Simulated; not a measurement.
# Bands by layer and vacuum level of bilayer T-MgI2, part 3 of 4

How far below the vacuum do the levels of bilayer T-MgI2 lie, and where along the normal do they sit?

DFT, PBE, plane-wave PAW, default files, scalar-relativistic (the session's first sound run).

So far, gap on the k-mesh (eV): step 2 (the crystal that the slab is cut from) 3.49.

## (4) Bands by layer (continued)

Regions along c: top from 15.2 to 21.8 Å, middle from 10.1 to 15.2 Å.

States with weight above 0.08 nearest the zero at K of the zone, within the window kept, -3.6 to 7.2 eV (levels that the program groups as degenerate share a row):

```
E (eV)  weight, total  weight, top  weight, middle
 -3.24           1.00         0.28            0.42
 -3.14           1.00         0.33            0.33
 -2.63           2.00         0.52            0.94
 -2.41           2.00         0.71            0.56
 -2.10           1.00         0.30            0.40
 -1.93           1.00         0.26            0.47
 -1.02           2.00         0.66            0.66
 -0.66           2.00         0.57            0.83
  4.15           1.00         0.34            0.32
  4.64           1.00         0.38            0.23
```

States with weight above 0.08 nearest the zero at Γ of the zone, within the window kept, -3.6 to 7.2 eV (levels that the program groups as degenerate share a row):

```
E (eV)  weight, total  weight, top  weight, middle
 -3.35           1.00         0.31            0.37
 -2.90           1.00         0.39            0.22
 -1.08           1.00         0.33            0.32
 -0.34           2.00         0.43            1.12
 -0.33           1.00         0.29            0.40
 -0.28           2.00         0.60            0.78
 -0.05           2.00         0.69            0.60
  0.00           2.00         0.52            0.93
  3.95           1.00         0.32            0.34
  4.44           1.00         0.39            0.20
```

States with weight above 0.08 nearest the zero at M of the zone, within the window kept, -3.6 to 7.2 eV (levels that the program groups as degenerate share a row):

```
E (eV)  weight, total  weight, top  weight, middle
 -3.06           1.00         0.33            0.34
 -2.86           1.00         0.30            0.38
 -1.67           1.00         0.29            0.40
 -1.28           1.00         0.36            0.27
 -1.26           1.00         0.25            0.49
 -1.16           1.00         0.32            0.35
 -0.80           1.00         0.28            0.42
 -0.74           1.00         0.34            0.32
 -0.56           1.00         0.31            0.36
 -0.43           1.00         0.25            0.49
```

The largest force component on a free atom is 0.098 eV/Å. The relaxation held a dispersion term that this run leaves out, so the two needn't agree; the term doesn't enter the levels.

## (5) With spin–orbit coupling

This step: DFT, PBE, plane-wave PAW, default files, with spin-orbit coupling.

Spin–orbit coupling splits and shifts levels of heavy atoms, so the bands are solved again with spinors.

Contents of input.yaml:

```yaml
crystal:
  lattice:
    - [4.1326979883, 0.0, 0.0]
    - [-2.0663489942, 3.579021444, 0.0]
    - [0.0, 0.0, 25.32]
  atoms:
    - { symbol: I, position: [0.3333333333, 0.6666666667, 0.7013936852] }
    - { symbol: Mg, position: [0.0, 0.0, 0.6350581282] }
    - { symbol: I, position: [0.6666666667, 0.3333333333, 0.5688549561] }
    - { symbol: I, position: [0.3333333333, 0.6666666667, 0.4311450439] }
    - { symbol: Mg, position: [0.0, 0.0, 0.3649418718] }
    - { symbol: I, position: [0.6666666667, 0.3333333333, 0.2986063148] }
kpoints:
  mp_grid: { grid: [6, 6, 1] }
  band_path:
    path:
      - [0.3333333333333, 0.3333333333333, 0.0]
      - [0.0, 0.0, 0.0]
      - [0.5, 0.0, 0.0]
      - [0.3333333333333, 0.3333333333333, 0.0]
    npoints: 20
scf:
  occupations: { method: fermi_dirac, width: 0.02 }
  n_extra_bands: 24
hamiltonian:
  xc: pbe
  pseudopotentials: { kind: paw_fr }
output:
  forces: true
  write_potential: true
  volumetric_format: []
  fatbands: true
magnetization:
  noncollinear: true
  spin_orbit: true
```

Command:

```sh
dft run input.yaml --threads 4 --pin off --max-ram 12288MiB --backend cpu --events-out ev --progress --plain --runs-dir out
```

Numbers of over 12 decimals in the logs are rounded to 6 here.

The program printed:

```text
[...]
non-collinear run that drives no moment, with spin-orbit: no starting moment large enough to seed its density (crystal.atoms[].spin), no starting occupations that ask for one, no magnetisation constraint and no magnetic field, so the semilocal B_xc is pinned to zero
Crystal: 6 atoms, lattice volume = 374.508 Å³
Basis set: ecut = 420 eV, 7189 PW (Γ), exchange–correlation on 60×60×360 points (8 copies of the dense FFT grid, shifted against one another)
Bands: 112, of which v1, the nominal top of the filled ones, is band 88 counted from 1 (87 counted from 0)
Symmetry: 12 space group operations + 12 with time reversal
[...]
k-points: 7 of 36
Projection manifold: j_resolved (fully-relativistic pseudo-atomic orbitals)
[...]
SCF iter   1: F=—  HF=-33918.055538 eV  |F-HF|=—  |Δ(HF+E_count)|=         —  Δρ=1.23e-2  dr2=1.06e0  dr2_m=0.00e0 (ungated)  ethr=1.28e-3  |M|=0.00e0 ∫|m|=0.00e0 μB  |m|>n=0.0e0 m-floor=0.0e0 τ_xc=0.0e0  β_m=0.30  ⟨swp⟩=4.3  Hψ=2994  notcnv=0
[...]
spin=Noncollinear: Resta preconditioning applied to the charge; magnetization (m_x, m_y, m_z) channels mix plain (no charge-response kernel on spin).
SCF iter   2: F=—  HF=-33917.879087 eV  |F-HF|=—  |Δ(HF+E_count)|=   1.76e-1  Δρ=8.69e-3  dr2=4.63e-1  dr2_m=0.00e0 (ungated)  ethr=1.20e-3  |M|=0.00e0 ∫|m|=0.00e0 μB  |m|>n=0.0e0 m-floor=0.0e0 τ_xc=0.0e0  β_m=0.59  ⟨swp⟩=2.9  Hψ=510  notcnv=0  defer=20
[...]
SCF iter   8: F=-33917.790944 eV  HF=-33917.790944 eV  |F-HF|=2.11e-8  |Δ(HF+E_count)|=   1.24e-6  Δρ=3.82e-6  dr2=9.35e-8  dr2_m=0.00e0 (ungated)  ethr=1.14e-10  |M|=0.00e0 ∫|m|=0.00e0 μB  |m|>n=0.0e0 m-floor=0.0e0 τ_xc=0.0e0  ⟨swp⟩=15.7  Hψ=3330  notcnv=0
SCF 1 converged in 8 iterations: F = -33917.790944 eV  dr2 = 9.35e-8
[...]
SCF converged after 8 iterations
Magnetization: |M| = 0.0000 μB,  M = (+0.0000, +0.0000, +0.0000) μB
Absolute magnetization: 0.0000 μB (∫|m|)
  site 0: m = (+0.0000, +0.0000, +0.0000) μB, |m| = 0.0000 μB  (R = 1.20 Å)
  site 1: m = (+0.0000, +0.0000, +0.0000) μB, |m| = 0.0000 μB  (R = 1.20 Å)
  site 2: m = (+0.0000, +0.0000, +0.0000) μB, |m| = 0.0000 μB  (R = 1.20 Å)
  site 3: m = (+0.0000, +0.0000, +0.0000) μB, |m| = 0.0000 μB  (R = 1.20 Å)
  site 4: m = (+0.0000, +0.0000, +0.0000) μB, |m| = 0.0000 μB  (R = 1.20 Å)
  site 5: m = (+0.0000, +0.0000, +0.0000) μB, |m| = 0.0000 μB  (R = 1.20 Å)
Free energy (F): -33917.790944 eV
[...]
Internal energy: -33917.790944 eV  (E = F + TS)
E sigma→0 (E₀):  -33917.790944 eV
Fermi energy:    1.766911 eV
[...]
--- Forces (eV/Å), atoms counted from 1 ---
  atom   1  I     -0.00000000     0.00000000     0.10950575
  atom   2  Mg     0.00000000    -0.00000000     0.02528654
  atom   3  I      0.00000000    -0.00000000    -0.00107816
  atom   4  I     -0.00000000     0.00000000     0.00107816
  atom   5  Mg    -0.00000000     0.00000000    -0.02528654
  atom   6  I      0.00000000    -0.00000000    -0.10950575
  max |Σ_I F_I| component: 4.16e-17 eV/Å
--- Band table (eV; the first three rows and the last of 7) ---
  k-point 0: bands = [... 84 lower, 0.1026, 0.1026, 0.1542, 0.1542, 3.7532, 3.7532, 4.2415, 4.2415, ... 20 higher]
  k-point 1: bands = [... 84 lower, -0.2060, -0.2060, -0.0370, -0.0370, 4.4826, 4.4826, 4.6196, 4.6196, ... 20 higher]
  k-point 2: bands = [... 84 lower, -0.4390, -0.4390, -0.2822, -0.2822, 3.7808, 3.7808, 3.9653, 3.9653, ... 20 higher]
  k-point 6: bands = [... 84 lower, -0.9111, -0.9111, -0.7325, -0.7325, 3.9448, 3.9448, 4.4276, 4.4276, ... 20 higher]
```

It took 2.9 min on 4 threads of Intel Xeon Platinum 8488C (Sapphire Rapids), shared host; peak memory 3.7 GiB.

Numbers from this step:

| Quantity | Value |
| --- | --- |
| free energy | -33917.7909 eV |
| Fermi energy | 1.767 eV |
| gap on the k-mesh | 3.247 eV |
| gap on the path | 3.247 eV |
| least direct gap on the path | 3.599 eV |
| valence top on path | 0 eV |
| ionisation potential, upper face | 5.971 eV |
| upper vacuum level less the lowest empty level (Kohn–Sham affinity) | 2.724 eV |
| ionisation potential, lower face | 5.971 eV |

Electronic bands along the path, in eV, zero at the valence-band maximum; v1 is the highest filled band, c1 the lowest empty one:

```
point     v4     v3     v2     v1
    K  -1.06  -1.06  -0.89  -0.89
    Γ  -0.05  -0.05   0.00   0.00
    M  -0.68  -0.68  -0.61  -0.61
    K  -1.06  -1.06  -0.89  -0.89
```

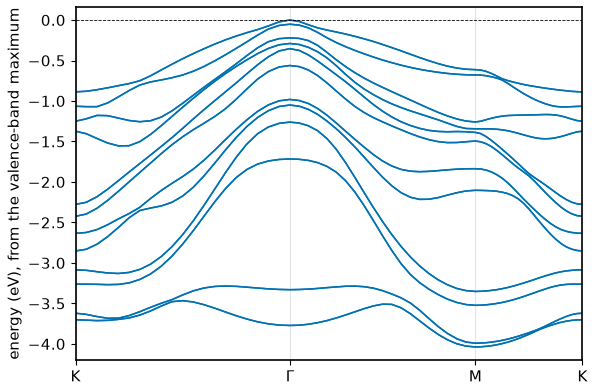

Electronic bands along the path.

The two runs compared:

```
                                                                quantity  this run  base run  difference
                                   ionisation potential, upper face (eV)     5.971    6.3364      -0.365
upper vacuum level less the lowest empty level (Kohn–Sham affinity) (eV)    2.7243    2.7349     -0.0106
                                                  gap on the k-mesh (eV)    3.2467    3.6014      -0.355
```

One result that differs is the gap on the k-mesh, 3.25 eV against 3.60 eV.

## (6) Core levels by total-energy differences

This step: DFT, PBE, plane-wave PAW, default files, scalar-relativistic.

System of this step: MgI2. The cell holds 24 atoms: 16 I and 8 Mg. Cell: a = 8.265 Å, b = 8.265 Å, c = 25.320 Å, α = 90.0°, β = 90.0°, γ = 120.0°. It derives from MgI2. How the cell was made: sheets cut from a layered crystal; 2 sheets. Regions: L1, 4 atoms (4 I); L2, 4 atoms (4 Mg); L3, 4 atoms (4 I); rest, 12 atoms (8 I and 4 Mg). Vacuum lies along c.

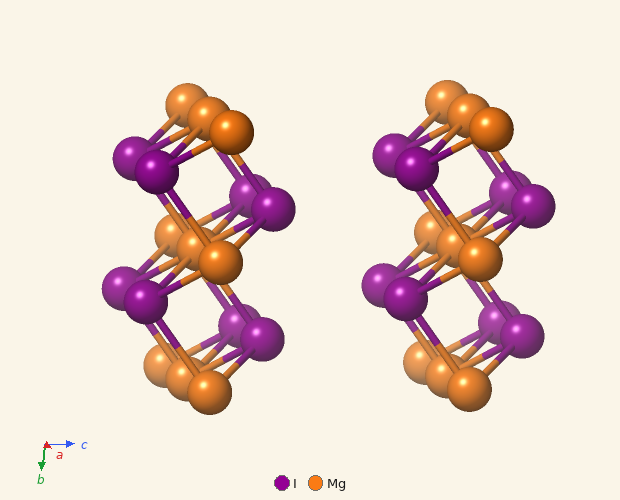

The cell of this step (iodine purple, magnesium orange). Some periodic images of atoms are drawn too.

XPS shifts tell sites apart. Each chosen atom gets a core hole in a self-consistent pass of its own, in a cell repeated 2×2×1 to part the hole from its images.

Contents of input.yaml:

```yaml
crystal:
  lattice:
    - [8.2653959766, 0.0, 0.0]
    - [-4.1326979883, 7.1580428881, 0.0]
    - [0.0, 0.0, 25.32]
  atoms:
    - { symbol: I, position: [0.1666666667, 0.3333333333, 0.7013936852] }
    - { symbol: I, position: [0.1666666667, 0.8333333333, 0.7013936852] }
    - { symbol: I, position: [0.6666666667, 0.3333333333, 0.7013936852] }
    - { symbol: I, position: [0.6666666667, 0.8333333333, 0.7013936852] }
    - { symbol: Mg, position: [0.0, 0.0, 0.6350581282] }
    - { symbol: Mg, position: [0.0, 0.5, 0.6350581282] }
    - { symbol: Mg, position: [0.5, 0.0, 0.6350581282] }
    - { symbol: Mg, position: [0.5, 0.5, 0.6350581282] }
    - { symbol: I, position: [0.3333333333, 0.1666666667, 0.5688549561] }
    - { symbol: I, position: [0.3333333333, 0.6666666667, 0.5688549561] }
    - { symbol: I, position: [0.8333333333, 0.1666666667, 0.5688549561] }
    - { symbol: I, position: [0.8333333333, 0.6666666667, 0.5688549561] }
    - { symbol: I, position: [0.1666666667, 0.3333333333, 0.4311450439] }
    - { symbol: I, position: [0.1666666667, 0.8333333333, 0.4311450439] }
    - { symbol: I, position: [0.6666666667, 0.3333333333, 0.4311450439] }
    - { symbol: I, position: [0.6666666667, 0.8333333333, 0.4311450439] }
    - { symbol: Mg, position: [0.0, 0.0, 0.3649418718] }
    - { symbol: Mg, position: [0.0, 0.5, 0.3649418718] }
    - { symbol: Mg, position: [0.5, 0.0, 0.3649418718] }
    - { symbol: Mg, position: [0.5, 0.5, 0.3649418718] }
    - { symbol: I, position: [0.3333333333, 0.1666666667, 0.2986063148] }
    - { symbol: I, position: [0.3333333333, 0.6666666667, 0.2986063148] }
    - { symbol: I, position: [0.8333333333, 0.1666666667, 0.2986063148] }
    - { symbol: I, position: [0.8333333333, 0.6666666667, 0.2986063148] }
kpoints:
  mp_grid: { grid: [3, 3, 1] }
scf:
  occupations: { method: fermi_dirac, width: 0.02 }
  n_extra_bands: 8
hamiltonian:
  xc: pbe
  pseudopotentials: { kind: paw }
output:
  forces: true
  write_potential: true
  volumetric_format: []
  core_levels:
    shells: { I: "3d", Mg: "2p" }
    counted_from: conduction_bottom
    add_spin: false
```

The program printed:

```text
[...]
Crystal: 24 atoms, lattice volume = 1498.034 Å³
Basis set: ecut = 420 eV, 29335 PW (Γ), exchange–correlation on 120×120×360 points (8 copies of the dense FFT grid, shifted against one another)
Bands: 184, of which v1, the nominal top of the filled ones, is band 176 counted from 1 (175 counted from 0)
Symmetry: 48 space group operations
[...]
k-points: 3 of 9
[...]
SCF iter   1: F=—  HF=-135622.276833 eV  |F-HF|=—  |Δ(HF+E_count)|=         —  Δρ=6.25e-4  dr2=1.90e-2  ethr=1.77e-3  ⟨swp⟩=10.0  Hψ=3135  notcnv=0
[...]
SCF iter   7: F=-135622.277341 eV  HF=-135622.277341 eV  |F-HF|=1.80e-8  |Δ(HF+E_count)|=   9.79e-7  Δρ=7.17e-7  dr2=9.20e-9  ethr=2.84e-11  ⟨swp⟩=17.3  Hψ=4510  notcnv=0
SCF 1 converged in 7 iterations: F = -135622.277341 eV  dr2 = 9.20e-9
[...]
── core hole 1/3: 3d of I 0 ──
── 3d of I 0: 621.367 eV over the cell without the hole, in 15 iterations ──
── core hole 2/3: 2p of Mg 4 ──
── 2p of Mg 4: 52.050 eV over the cell without the hole, in 24 iterations ──
── core hole 3/3: 3d of I 8 ──
── 3d of I 8: 621.334 eV over the cell without the hole, in 13 iterations ──
SCF converged after 7 iterations
Free energy (F): -135622.277341 eV
[...]
Internal energy: -135622.277341 eV  (E = F + TS)
E sigma→0 (E₀):  -135622.277341 eV
Fermi energy:    1.589792 eV
[...]
--- Forces (eV/Å), atoms counted from 1 ---
  atom   1  I      0.00000000     0.00000000     0.09791868
  atom   2  I      0.00000000     0.00000000     0.09791868
  atom   3  I      0.00000000     0.00000000     0.09791868
  atom   4  I      0.00000000     0.00000000     0.09791868
  atom   5  Mg     0.00000000    -0.00000000     0.02531960
  atom   6  Mg     0.00000000    -0.00000000     0.02531960
  atom   7  Mg     0.00000000    -0.00000000     0.02531960
  atom   8  Mg     0.00000000    -0.00000000     0.02531960
  atom   9  I     -0.00000000    -0.00000000     0.01045767
  atom  10  I      0.00000000    -0.00000000     0.01045767
  atom  11  I     -0.00000000    -0.00000000     0.01045767
  atom  12  I     -0.00000000    -0.00000000     0.01045767
  atom  13  I      0.00000000     0.00000000    -0.01045767
  atom  14  I      0.00000000     0.00000000    -0.01045767
  atom  15  I     -0.00000000     0.00000000    -0.01045767
  atom  16  I     -0.00000000     0.00000000    -0.01045767
  atom  17  Mg    -0.00000000     0.00000000    -0.02531960
  atom  18  Mg    -0.00000000     0.00000000    -0.02531960
  atom  19  Mg    -0.00000000     0.00000000    -0.02531960
  atom  20  Mg    -0.00000000     0.00000000    -0.02531960
  atom  21  I     -0.00000000    -0.00000000    -0.09791868
  atom  22  I     -0.00000000    -0.00000000    -0.09791868
  atom  23  I     -0.00000000    -0.00000000    -0.09791868
  atom  24  I     -0.00000000    -0.00000000    -0.09791868
  max |Σ_I F_I| component: 1.80e-16 eV/Å
--- Band table (eV) ---
  k-point 0: bands = [... 172 lower, -0.2574, -0.2574, -0.2079, -0.2079, 3.3936, 3.3936, 3.3936, 3.4564, ... 4 higher]
  k-point 1: bands = [... 172 lower, -0.5205, -0.4715, -0.3663, -0.2838, 3.7741, 3.9588, 4.0113, 4.0113, ... 4 higher]
  k-point 2: bands = [... 172 lower, -0.7227, -0.5150, -0.5150, -0.5150, 3.9452, 4.4307, 4.5576, 4.5576, ... 4 higher]
--- Core levels from the conduction bottom, as differences alone (as output.core_levels.counted_from types it; a hole's nearest image at 8.3 Å) ---
  the holes have no spin, as output.core_levels.add_spin types it
  atom         alike  shell      binding/eV   shift/eV difference/eV images/eV   SCF
  I 0              8     3d               –     +0.000       621.367         –    15
  Mg 4             8     2p               –     +0.000        52.050         –    24
  I 8              8     3d               –     -0.033       621.334         –    13
  the dataset of I with a 3d hole: scattering error 0.001 eV; free atom: scalar-relativistic, large and small components
  the two lines of I's 3d: 3d3/2 +6.869 eV and 3d5/2 -4.580 eV off its levels, 2 : 3 in strength
  the dataset of Mg with a 2p hole: scattering error 0.005 eV (0.000 eV in the local channel); free atom: scalar-relativistic, large and small components
  the two lines of Mg's 2p: 2p1/2 +0.179 eV and 2p3/2 -0.090 eV off its levels, 1 : 2 in strength
```

It took 2.3 min on 4 threads; peak memory 4 GiB; 8.8 min of CPU time.

Numbers from this step:

```
free energy                                                         : -135622.2773 eV
Fermi energy                                                        : 1.590 eV
symmetry operations                                                 : 48
gap on the k-mesh                                                   : 3.601 eV
ionisation potential, upper face                                    : 6.336 eV
upper vacuum level less the lowest empty level (Kohn–Sham affinity) : 2.735 eV
ionisation potential, lower face                                    : 6.336 eV
```

Each level is the free energy with the hole less that without it. The electron stays in the lowest empty state, so these are excitation energies, not binding energies. The hole's nearest image is 8.3 Å away, and the holes carry no spin, so absolute levels are rough.

```
atom   region  shell  level (eV)  shift (eV)  potential at nucleus, shift (V)     j lines (eV)  doubts
  I1  layer 1     3d      621.37       +0.03                            -0.02  628.24 / 616.79       -
 Mg5  layer 2     2p       52.05           -                            +0.00    52.23 / 51.96       -
  I9  layer 3     3d      621.33       +0.00                            +0.00  628.20 / 616.75       -
```

Levels of p, d and f shells are means over their two j lines, weighted by degeneracy; the splitting comes from the atom's own solve. Shifts count from the last listed atom of each element. With the electron kept in the cell, its attraction to the hole differs by site and enters these shifts. A higher potential at the nucleus binds core electrons more tightly, so that column is a rough initial-state shift.

The I 3d5/2 lines of the listed atoms alone (other atoms of the cell aren't counted), as Gaussians 0.3 eV wide, no depth weighting. Intensity against I 3d5/2 level; read off at these points:

```
I 3d5/2 level (eV)  intensity (%)
             616.2        0.00526
             616.4           1.56
             616.6           41.4
             616.8           97.5
             617.0           20.5
             617.2          0.381
             617.4         6.2e-4
```

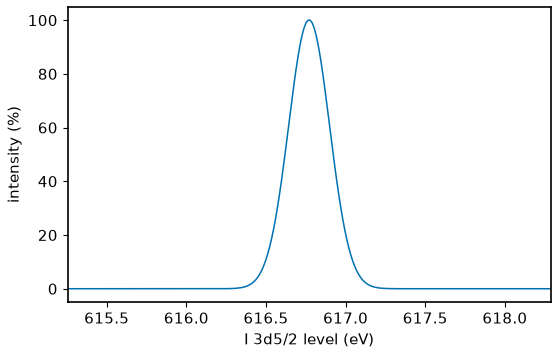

Intensity against I 3d5/2 level.

[end of part 3 of 4]

[Logs are printed without paths, hosts, clocks, repeated set-up lines and the standing remarks that a program may print on its own settings, such as how far it seeks lower states.]

[Hosts, paths, dates, database ids (printed as entryN), source tags and the programs' standing remarks are cut or masked in the printed files.]

[Maps of the electrostatic potential energy from the program leave out the sawtooth potential of an applied field or a dipole correction, so their vacuum need not be flat; work functions include it.]
